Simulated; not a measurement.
# KBr: ε₂ with and without spin–orbit coupling

KBr in the cubic space group Fm3̄m; a = 6.600 Å. Both runs use PBE on 8 × 8 × 8 k-points, from independent transitions between the bands; one adds spin–orbit coupling. The plot shows ε₂.

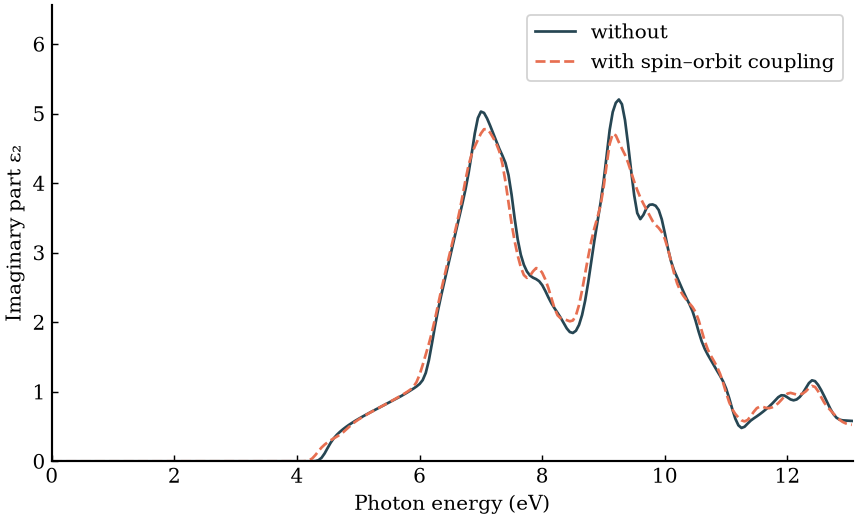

| run | smallest vertical gap (eV) | ε∞ |
| --- | --- | --- |
| without | 4.44 | 2.82 |
| with spin–orbit coupling | 4.27 | 2.83 |

The coupling changes the smallest vertical gap by −0.17 eV. In the range drawn the two curves lie at most 12 % of the tallest peak apart. Small bumps can be left over from the k-mesh. No excitons are included, and in a crystal with so wide a gap they dominate the measured onset. Local fields are left out. PBE as a rule gives too small a gap.

Values given without a source come from calculations.

What the underlying runs cost (SCF and optical response, KBr, 2 atoms, k-mesh 6×6×6, cutoff 420 eV, dense mesh 8×8×8), all on 4 threads of Arm Neoverse N1, shared host:

| level | wall time |
| --- | --- |
| PBE | 9.6 s |
| PBE, spin-orbit | 82 s |
